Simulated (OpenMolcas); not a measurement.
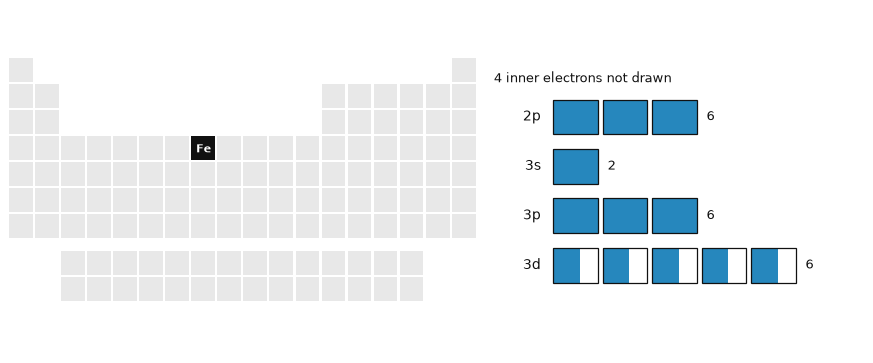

Left, the place of iron in the periodic table; right, the outer shells of the leading configuration of the lowest level: a box for each of the 2l + 1 orbitals, shaded by the share of the shell that is filled, with the electron count at the right.

## Run report: Fe²⁺, multiconfigurational calculation (part 1 of 2)

System: Fe²⁺, among 6 point charges of −1.5 e at 1.78 Å, tetragonal octahedron (D4h), axial distortion 0.96, whose field is part of the energies.
Method: state-averaged CASSCF, active space 6 electrons in the shell 3d, basis ANO-RCC-VDZP, DKH2 scalar Hamiltonian, spin-orbit coupling by RASSI with atomic mean-field integrals (OpenMolcas).

## Input
```
&GATEWAY
Coord
1

Fe 0.0 0.0 0.0
Basis=ANO-RCC-VDZP
Group=XYZ
NoMove
AngMom=0.0 0.0 0.0
AMFI
XField
3 Angstrom 0
1.780000 0.000000 0.000000 -1.500000
0.000000 1.780000 0.000000 -1.500000
0.000000 0.000000 1.708800 -1.500000
&SEWARD
&RASSCF
FileOrb=start.orb
Symmetry=1
Spin=5
nActEl=6 0 0
Inactive=3 6
Ras2=5 0
CIRoot=5 5 1
SDav=5
CIMx=300
Iter=120 100
PrWF=0.3
OrbListing=Nothing
MaxOrb=0
SupSym
1
10 4 5 6 7 8 11 12 13 14 15
0
>>> COPY $Project.JobIph JOB001
&RASSCF
FileOrb=start.orb
Symmetry=1
Spin=3
nActEl=6 0 0
Inactive=3 6
Ras2=5 0
CIRoot=45 45 1
SDav=45
CIMx=300
Iter=120 100
PrWF=0.3
OrbListing=Nothing
MaxOrb=0
SupSym
1
10 4 5 6 7 8 11 12 13 14 15
0
>>> COPY $Project.JobIph JOB002
&RASSCF
FileOrb=start.orb
Symmetry=1
Spin=1
nActEl=6 0 0
Inactive=3 6
Ras2=5 0
CIRoot=50 50 1
SDav=50
CIMx=300
Iter=120 100
PrWF=0.3
OrbListing=Nothing
MaxOrb=0
SupSym
1
10 4 5 6 7 8 11 12 13 14 15
0
>>> COPY $Project.JobIph JOB003
&RASSI
NrOfJobIphs=3 5 45 50
1 2 3 4 5
1 2 3 4 5 6 7 8 9 10 11 12 13 14 15 16 17 18 19 20 21 22 23 24 25 26 27
28 29 30 31 32 33 34 35 36 37 38 39 40 41 42 43 44 45
1 2 3 4 5 6 7 8 9 10 11 12 13 14 15 16 17 18 19 20 21 22 23 24 25 26 27
28 29 30 31 32 33 34 35 36 37 38 39 40 41 42 43 44 45 46 47 48 49 50
IphNames
JOB001
JOB002
JOB003
EJob
SpinOrbit
DIPRint=1.0
SOCoupling=1000.0
Subsets=2
Property=9
'ANGMOM' 1 'ANGMOM' 2 'ANGMOM' 3 'MLTPL  1' 1 'MLTPL  1' 2 'MLTPL  1' 3
'AMFI' 1 'AMFI' 2 'AMFI' 3
SOProperty=3
'ANGMOM' 1 'ANGMOM' 2 'ANGMOM' 3
```

The file start.orb holds starting orbitals from an earlier step. A driver script formed the levels outside the program, from RASSI's spin-orbit matrix and the active-space energies, averaged over the components of each term or state.

Launched with:
```bash
OMP_NUM_THREADS=1 MOLCAS_MEM=1689 MOLCAS_PROJECT=a pymolcas a.inp > a.log  # once for each step of the input, in one work folder
```

## Log (extracts)
```
--- SEWARD ---
Basis set label: FE.ANO-RCC...5S4P2D1F.

      Electronic valence basis set:
      ------------------
      Associated Effective Charge  26.000000 au
      Associated Actual Charge     26.000000 au
      Nuclear Model: Point charge

      Shell  nPrim  nBasis  Cartesian Spherical Contaminant
         s      21       5        X
         p      15       4        X
         d      10       2                 X
         f       6       1                 X
                  Relativistic Douglas-Kroll-Hess integrals:
                    - DKH order of Hamiltonian: 2
                    - DKH order of Properties : 0
                  Atomic mean-field integrals
--- RASSCF ---
Wave function specifications:
      -----------------------------

      Number of closed shell electrons          18
      Number of electrons in active shells       6
      Max number of holes in RAS1 space          0
      Max nr of electrons in RAS3 space          0
      Number of inactive orbitals                9
      Number of active orbitals                  5
      Number of secondary orbitals              20
      Spin quantum number                      2.0
      State symmetry                             1
Orbital specifications:
      -----------------------

      Symmetry species                           1   2
                                                ag  au
      Frozen orbitals                            0   0
      Inactive orbitals                          3   6
      Active orbitals                            5   0
      RAS1 orbitals                              0   0
      RAS2 orbitals                              5   0
      RAS3 orbitals                              0   0
      Secondary orbitals                         7  13
      Deleted orbitals                           0   0
      Number of basis functions                 15  19
      Number of CSFs                             5
      Number of root(s) required                 5
      Iter CI   SX   CI       RASSCF       Energy    max ROT     max BLB   max BLB  Level Ln srch  Step   QN
          iter iter root      energy       change     param      element    value   shift minimum  type update
 Nr of preliminary CI iterations:   1
      Total energies have been shifted. Add                -1000.00 au
        1   1    6    0  -275.92517061    0.00E+00  -1.09E-01*   6  13 1  1.86E-01*  0.00   0.00    SX    NO
        2   1    6    0  -275.94112030   -1.59E-02*  7.83E-02    5  11 2  1.64E-01*  0.00   0.00    SX    NO
        3   1    6    0  -275.94175836   -6.38E-04* -6.78E-02    6  12 2 -1.48E-01*  0.00   0.00    SX    NO
        4   1    6    0  -275.94606201   -4.30E-03*  6.55E-02    5  11 2  1.39E-01*  0.00   0.00    SX    NO
        5   1    6    0  -275.94597845    8.36E-05* -2.08E-02    5  11 2 -1.33E-01*  0.00   0.50    LS   YES
        6   1    6    0  -275.96114485   -1.52E-02* -1.12E-02    6  12 2 -4.59E-02*  0.00   1.57    LS   YES
        7   1    4    0  -275.96341258   -2.27E-03* -1.13E-03    6  13 1  2.52E-03*  0.00   1.05    QN   YES
        8   1    4    0  -275.96342482   -1.22E-05* -1.02E-04    5  11 2  5.70E-04*  0.00   1.07    QN   YES
        9   1    3    0  -275.96342500   -1.80E-07*  4.80E-06    5  11 2  4.12E-05   0.00   1.06    QN   YES
       10   1    3    0  -275.96342500   -1.06E-09   2.71E-07    3   9 1 -1.23E-06   0.00   1.02    QN   YES
      Convergence after 10 iterations
       11   1    3    0  -275.96342500   -1.82E-12   2.71E-07    6  12 2 -1.16E-07   0.00   1.02    QN   YES
      Natural orbitals and occupation numbers for root  1
      sym 1:   2.000000   1.000000   1.000000   1.000000   1.000000
      Natural orbitals and occupation numbers for root  2
      sym 1:   2.000000   1.000000   1.000000   1.000000   1.000000
      Natural orbitals and occupation numbers for root  3
      sym 1:   1.000000   2.000000   1.000000   1.000000   1.000000
::    RASSCF root number  1 Total energy:  -1275.98250039
::    RASSCF root number  2 Total energy:  -1275.97756991
::    RASSCF root number  3 Total energy:  -1275.97756991
::    RASSCF root number  4 Total energy:  -1275.94470508
::    RASSCF root number  5 Total energy:  -1275.93477970
--- RASSCF ---
Wave function specifications:
      -----------------------------

      Number of closed shell electrons          18
      Number of electrons in active shells       6
      Max number of holes in RAS1 space          0
      Max nr of electrons in RAS3 space          0
      Number of inactive orbitals                9
      Number of active orbitals                  5
      Number of secondary orbitals              20
      Spin quantum number                      1.0
      State symmetry                             1
Orbital specifications:
      -----------------------

      Symmetry species                           1   2
                                                ag  au
      Frozen orbitals                            0   0
      Inactive orbitals                          3   6
      Active orbitals                            5   0
      RAS1 orbitals                              0   0
      RAS2 orbitals                              5   0
      RAS3 orbitals                              0   0
      Secondary orbitals                         7  13
      Deleted orbitals                           0   0
      Number of basis functions                 15  19
      Number of CSFs                            45
      Number of root(s) required                45
      Iter CI   SX   CI       RASSCF       Energy    max ROT     max BLB   max BLB  Level Ln srch  Step   QN
          iter iter root      energy       change     param      element    value   shift minimum  type update
 Nr of preliminary CI iterations:   1
      Total energies have been shifted. Add                -1000.00 au
        1   1    4    0  -275.80988405    0.00E+00  -1.35E-02    6  13 1 -2.09E-02*  0.00   0.00    SX    NO
        2   1    6    0  -275.81020019   -3.16E-04*  1.09E-02    4  11 2 -2.67E-02*  0.00   0.00    SX    NO
        3   1    6    0  -275.81021674   -1.65E-05*  1.14E-02    5  10 2  2.26E-02*  0.00   0.00    SX    NO
        4   1    6    0  -275.81020819    8.54E-06* -1.13E-02    5  10 2 -2.33E-02*  0.00   0.00    SX    NO
        5   1    6    0  -275.81021656   -8.37E-06*  1.08E-02    5  10 2  2.32E-02*  0.00   0.50    SX   YES
        6   1    6    0  -275.81030112   -8.46E-05*  5.02E-03    5  10 2 -2.11E-02*  0.00   0.52    LS   YES
        7   1    4    0  -275.81073266   -4.32E-04*  1.23E-04    5  10 2 -3.89E-04*  0.00   1.02    QN   YES
        8   1    3    0  -275.81073286   -2.07E-07* -1.12E-06    4  11 2  1.35E-05   0.00   0.99    QN   YES
        9   1    2    0  -275.81073286   -7.37E-11  -3.29E-07    6  12 2  1.66E-06   0.00   1.16    QN   YES
      Convergence after  9 iterations
       10   1    2    0  -275.81073286   -3.18E-12  -3.29E-07    5  12 1  7.25E-08   0.00   1.16    QN   YES
      Natural orbitals and occupation numbers for root  1
      sym 1:   1.906004   1.059386   0.082252   1.046355   1.906004
      Natural orbitals and occupation numbers for root  2
      sym 1:   1.281553   0.343135   0.789720   1.911301   1.674290
      Natural orbitals and occupation numbers for root  3
      sym 1:   1.674290   0.789720   0.343135   1.911301   1.281553
::    RASSCF root number  1 Total energy:  -1275.89920611
::    RASSCF root number  2 Total energy:  -1275.89771759
::    RASSCF root number  3 Total energy:  -1275.89771759
::    RASSCF root number  4 Total energy:  -1275.88478772
::    RASSCF root number  5 Total energy:  -1275.88478772
::    RASSCF root number  6 Total energy:  -1275.88300224
::    RASSCF root number  7 Total energy:  -1275.87409727
::    RASSCF root number  8 Total energy:  -1275.87342321
::    RASSCF root number  9 Total energy:  -1275.87342321
::    RASSCF root number 10 Total energy:  -1275.86368296
::    RASSCF root number 11 Total energy:  -1275.85994000
::    RASSCF root number 12 Total energy:  -1275.85994000
::    RASSCF root number 13 Total energy:  -1275.85949694
::    RASSCF root number 14 Total energy:  -1275.85948659
::    RASSCF root number 15 Total energy:  -1275.85667235
::    RASSCF root number 16 Total energy:  -1275.85667235
::    RASSCF root number 17 Total energy:  -1275.85357206
::    RASSCF root number 18 Total energy:  -1275.84065601
::    RASSCF root number 19 Total energy:  -1275.83992439
::    RASSCF root number 20 Total energy:  -1275.83903695
::    RASSCF root number 21 Total energy:  -1275.83903695
::    RASSCF root number 22 Total energy:  -1275.83898251
::    RASSCF root number 23 Total energy:  -1275.83312469
::    RASSCF root number 24 Total energy:  -1275.83312469
::    RASSCF root number 25 Total energy:  -1275.83142333
::    RASSCF root number 26 Total energy:  -1275.82740529
::    RASSCF root number 27 Total energy:  -1275.81827798
::    RASSCF root number 28 Total energy:  -1275.80734178
::    RASSCF root number 29 Total energy:  -1275.80734178
::    RASSCF root number 30 Total energy:  -1275.80392195
--- RASSCF ---
Wave function specifications:
      -----------------------------

      Number of closed shell electrons          18
      Number of electrons in active shells       6
      Max number of holes in RAS1 space          0
      Max nr of electrons in RAS3 space          0
      Number of inactive orbitals                9
      Number of active orbitals                  5
      Number of secondary orbitals              20
      Spin quantum number                      0.0
      State symmetry                             1
Orbital specifications:
      -----------------------

      Symmetry species                           1   2
                                                ag  au
      Frozen orbitals                            0   0
      Inactive orbitals                          3   6
      Active orbitals                            5   0
      RAS1 orbitals                              0   0
      RAS2 orbitals                              5   0
      RAS3 orbitals                              0   0
      Secondary orbitals                         7  13
      Deleted orbitals                           0   0
      Number of basis functions                 15  19
      Number of CSFs                            50
      Number of root(s) required                50
      Iter CI   SX   CI       RASSCF       Energy    max ROT     max BLB   max BLB  Level Ln srch  Step   QN
          iter iter root      energy       change     param      element    value   shift minimum  type update
 Nr of preliminary CI iterations:   1
      Total energies have been shifted. Add                -1000.00 au
        1   1    4    0  -275.73480895    0.00E+00  -5.96E-03    6  13 1 -9.41E-03*  0.00   0.00    SX    NO
        2   1    5    0  -275.73488642   -7.75E-05* -3.96E-03    6  12 2 -1.33E-02*  0.00   0.00    SX    NO
        3   1    5    0  -275.73488805   -1.63E-06*  4.30E-03    6  12 2  1.13E-02*  0.00   0.00    SX    NO
        4   1    5    0  -275.73488559    2.46E-06*  4.27E-03    6  12 2 -1.17E-02*  0.00   0.00    SX    NO
        5   1    5    0  -275.73488515    4.37E-07*  2.96E-03    6  12 2  1.17E-02*  0.00   0.50    SX   YES
        6   1    5    0  -275.73499884   -1.14E-04* -8.11E-04    6  12 2 -4.45E-03*  0.00   0.72    QN   YES
        7   1    4    0  -275.73501828   -1.94E-05* -8.00E-06    6  12 2 -3.26E-05   0.00   1.01    QN   YES
        8   1    2    0  -275.73501828   -1.65E-09  -1.39E-07    5  10 2  1.27E-06   0.00   1.00    QN   YES
      Convergence after  8 iterations
        9   1    2    0  -275.73501828   -1.82E-12  -1.39E-07    4  11 2  2.04E-07   0.00   1.00    QN   YES
      Natural orbitals and occupation numbers for root  1
      sym 1:   1.937266   0.099576   0.084411   1.937266   1.941481
      Natural orbitals and occupation numbers for root  2
      sym 1:   1.961080   1.001973   0.072578   1.961080   1.003289
      Natural orbitals and occupation numbers for root  3
      sym 1:   1.941090   0.995664   0.090921   1.010686   1.961640
::    RASSCF root number  1 Total energy:  -1275.87359877
::    RASSCF root number  2 Total energy:  -1275.85316636
::    RASSCF root number  3 Total energy:  -1275.85182849
::    RASSCF root number  4 Total energy:  -1275.85182849
::    RASSCF root number  5 Total energy:  -1275.83187884
::    RASSCF root number  6 Total energy:  -1275.83040283
::    RASSCF root number  7 Total energy:  -1275.83040283
::    RASSCF root number  8 Total energy:  -1275.82334030
::    RASSCF root number  9 Total energy:  -1275.81722055
::    RASSCF root number 10 Total energy:  -1275.81619354
::    RASSCF root number 11 Total energy:  -1275.81077369
::    RASSCF root number 12 Total energy:  -1275.81077369
::    RASSCF root number 13 Total energy:  -1275.80675152
::    RASSCF root number 14 Total energy:  -1275.80482094
::    RASSCF root number 15 Total energy:  -1275.80365445
::    RASSCF root number 16 Total energy:  -1275.80365445
::    RASSCF root number 17 Total energy:  -1275.80238917
::    RASSCF root number 18 Total energy:  -1275.78874240
::    RASSCF root number 19 Total energy:  -1275.78675353
::    RASSCF root number 20 Total energy:  -1275.78399146
::    RASSCF root number 21 Total energy:  -1275.78399146
::    RASSCF root number 22 Total energy:  -1275.78380942
::    RASSCF root number 23 Total energy:  -1275.77807848
::    RASSCF root number 24 Total energy:  -1275.77807848
::    RASSCF root number 25 Total energy:  -1275.77312099
::    RASSCF root number 26 Total energy:  -1275.76437218
::    RASSCF root number 27 Total energy:  -1275.74954674
::    RASSCF root number 28 Total energy:  -1275.74826783
::    RASSCF root number 29 Total energy:  -1275.73844147
::    RASSCF root number 30 Total energy:  -1275.73535926
```

(Continued in part 2.) Outcome of the run: converged.

Time and hardware: the OpenMolcas run behind this needed 24 s (wall time) on one thread of Arm Neoverse V1. The host was shared with other jobs.
